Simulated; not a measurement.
# Al_i (6-fold void) in SrAl2S4 (Cccm): charge-transition levels and formation energies, part 2 of 2

Aim: at which Fermi levels does Al_i (6-fold void) in SrAl2S4 (Cccm) change its charge? The model is a cell of 56 host atoms with 1 Al put in.

Place-levels on PBEsol runs: charge-transition levels and formation energies with image-charge correction and potential alignment at the atomic sites.

So far. Step 3 (Levels against the band edges, PBEsol): Under PBEsol the gap is 3.80 eV, (+3/+2) 0.49, (+2/+1) 0.76, (+1/0) 3.00 eV.

## (5) Placing the levels, LDA

Level of this step: place-levels on LDA runs: charge-transition levels and formation energies with image-charge correction and potential alignment at the atomic sites.

LDA on the same structure is run to see how far the result rests on the functional, though not on the errors that semilocal functionals share; the sampling changes too, to one point at (¼, ¼, ¼), so differences hold both changes.

qp1.lda/input.yaml reads:

```yaml
crystal:
  checkpoint: "../qp1.relax.run"
  host: checkpoint
total_charge: 1
basis:
  ecutwfc: 420
  xc_grid: 2
hamiltonian:
  xc: lda
kpoints:
  mp_grid: { grid: [1, 1, 1], shift: [0.25, 0.25, 0.25] }
scf:
  occupations: { method: fermi_dirac, width: 0.01 }
  max_iter: 60
output:
  forces: true
  eigenvalues: true
  charged_corrections:
    epsilon: [5.15, 4.65, 4.64]
    static_epsilon: [9.32, 8.46, 7.92]
    defect_position: [0.356364, 0.370336, 0.129664]
  eigenstates: { localisation: true }
  populations: true
  band_densities: [{ bands: [v1, v1] }, { bands: [c1, c1] }]
  write_density: true
  write_potential: true
  volumetric_format: npy
checkpoint:
  write: "../qp1.lda.run"
  compress: false
  write_wavefunctions: false
  write_every: 100000
```

It took 23 s on 4 threads of Arm Neoverse V1, shared host; peak memory 1.7 GiB; 88 s of CPU time.

levels.lda.yaml reads:

```yaml
host:
  run: host.lda.run
  levels_from: { run: edges.lda.run }
states: [q0_M1.lda.run, qp1.lda.run, qp2_M1.lda.run, qp3.lda.run]
geometry_from:
  q0_M1.lda.run: q0_M1.relax.run
  qp1.lda.run: qp1.relax.run
  qp2_M1.lda.run: qp2_M1.relax.run
  qp3.lda.run: qp3.relax.run
  host.lda.run: host.relax.run
chemical_potentials:
  Al:
    energy: -512.883432
    dataset: <sha256 of the dataset>
```

Started as:

```sh
> dft place-levels levels.lda.yaml -- --threads 4 --pin off --max-ram 7536MiB
```

Numbers of over 12 decimals in the logs are rounded to 6 here.

What it wrote:

```text
(+3/+2) 0.542 eV above the valence edge, 3.130 eV under the conduction edge
(+2/+1) 0.636 eV above the valence edge, 3.035 eV under the conduction edge
(+1/0) 2.960 eV above the valence edge, 0.712 eV under the conduction edge
formation energy of charge +3: -1.563 eV with the Fermi level at the valence edge
formation energy of charge +2: -1.021 eV with the Fermi level at the valence edge
formation energy of charge +1: -0.384 eV with the Fermi level at the valence edge
formation energy of charge 0: +2.575 eV with the Fermi level at the valence edge
  edges by lda of host.levels_from (edges.lda.run), its mesh sampled to repeats of 31.24 Å (the valence edge +0.118 eV and the conduction edge -0.170 eV from those of the host's own run), gap 3.672 eV; the host is sampled to repeats of 11.94 Å
[... the lines on each state left out ...]
```

Run time: 0.26 s. Hardware: 4 threads.

Under LDA the gap is 3.67 eV, (+3/+2) 0.54, (+2/+1) 0.64, (+1/0) 2.96 eV.

## (6) A changed set-up

In this try the input is made faulty on purpose, to show what that does.

A choice is tested by changing it alone.

levels.try0.yaml is levels.point.yaml with these lines changed:

```diff
-epsilon: [5.15, 4.65, 4.64]
-static_epsilon: [9.32, 8.46, 7.92]
+epsilon: 1.0001
+static_epsilon: 1.0001
```

Started as:

```sh
> dft place-levels levels.try0.yaml -- --threads 4 --pin off --max-ram 7536MiB
```

What it wrote:

```text
(+3/+2) 0.881 eV beneath the valence edge (-4.870 eV without the band-filling correction), in the valence band
[...]
(+1/0) 1.933 eV above the valence edge, 1.868 eV under the conduction edge
formation energy of charge +3: +2.280 eV with the Fermi level at the valence edge
formation energy of charge +2: +1.398 eV with the Fermi level at the valence edge
formation energy of charge +1: +0.893 eV with the Fermi level at the valence edge
formation energy of charge 0: +2.826 eV with the Fermi level at the valence edge
vertical +1 to 0: no energy, since no alignment is typed
vertical +2 to 0: no energy, since no alignment is typed
vertical +3 to 0: no energy, since no alignment is typed
[...]
[... the lines on each state left out ...]
```

The job ended after 0.46 s (4 threads of Arm Neoverse V1, shared host).

The change: no screening of the image charge.

Levels in eV above the valence top; the changed ones are not the defect's:

|  | gap (eV) | (+3/+2) | (+2/+1) | (+1/0) |
| --- | --- | --- | --- | --- |
| changed | 3.80 | -0.88 | -0.51 | 1.93 |
| as set up | 3.80 | 0.49 | 0.76 | 3.00 |

The largest shift is 1.37 eV, band-filling terms included.

## (7) Side by side

Levels between neighbouring charges, in eV above each run's own valence top:

|  | gap (eV) | (+3/+2) | (+2/+1) | (+1/0) | CPU time a state at this stage (restarts are quicker than cold starts) |
| --- | --- | --- | --- | --- | --- |
| PBEsol, 2×2×2 shifted mesh | 3.80 | 0.49 | 0.76 | 3.00 | 8.3 min |
| LDA on PBEsol structures, (¼, ¼, ¼) | 3.67 | 0.54 | 0.64 | 2.96 | 2.5 min |

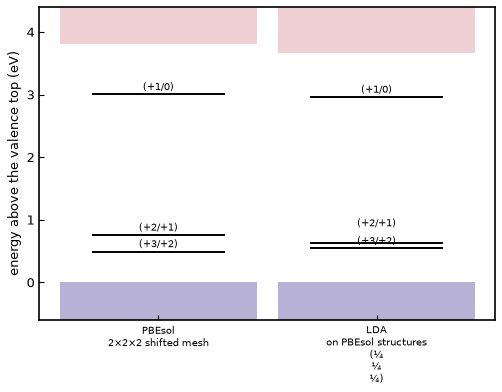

Levels between stable charges at each rung, each against its own band edges (shaded).

## (8) Summary of results

```yaml
gap_of_the_host: 3.80 eV (PBEsol)
level_plus_3_plus_2: 0.49 eV above the valence top
level_plus_2_plus_1: 0.76 eV above the valence top
level_plus_1_over_0: 3.00 eV above the valence top
lowest_of_the_charges_placed_just_above_the_valence_top_0p02_ev: +3
lowest_of_the_charges_placed_just_below_the_conduction_bottom_0p02_ev: 0
lowest_formation_energy_at_mid_gap_of_the_charges_run_elemental_references: 1.72 eV
```

Of the charges placed (0, +1, +2 and +3), the lowest changes at 0.49 eV (+3/+2), 0.76 eV (+2/+1) and 3.00 eV (+1/0) above the valence top, in a gap of 3.80 eV. (+3/+2) lies nearer to a band edge than the share of the finite-size correction in it (1.11 eV), and that correction holds for a localised charge alone. Charges above +3 and below 0 were not placed, so these runs say nothing of levels that involve them. States placed: +3 at 0 μB; +2 at 1 μB; +1 at 0 μB; 0 at 1 μB. Other spin states or structures, where not listed, weren't placed. Corrections reach 2.2 eV, so the cell is small for these charges and their levels are rough. At charge +3 the atom put in ends up to 1.3 Å from its starting place, so the name tells the start alone and the levels can join different sites. Going from one point at (¼, ¼, ¼) to a 2×2×2 shifted mesh moves the levels that carry no band-filling term by up to 0.03 eV and formation energies against the elements by up to 0.06 eV. The program doubts the alignment of potentials for at least one state, a sign that the cell is small. Keep in mind: PBEsol makes the gap too small and tends to spread out bound carriers.

[Logs are printed without paths, hosts, clocks, repeated set-up lines and the standing remarks that a program may print on its own settings, such as how far it seeks lower states.]

[Hosts, paths, dates, database ids (printed as entryN), source tags and the programs' standing remarks are cut or masked in the printed files.]

[Where a table of states has a column of steps, it counts the stored structures, which are thinned; the runs took as many ionic steps or more.]

[A defect's name tells the site on which it was built; relaxed atoms can leave that site.]

[For some hosts the program warned that the k-mesh of the response run may be too coarse for force constants and the static dielectric constant; such warnings are not shown here.]
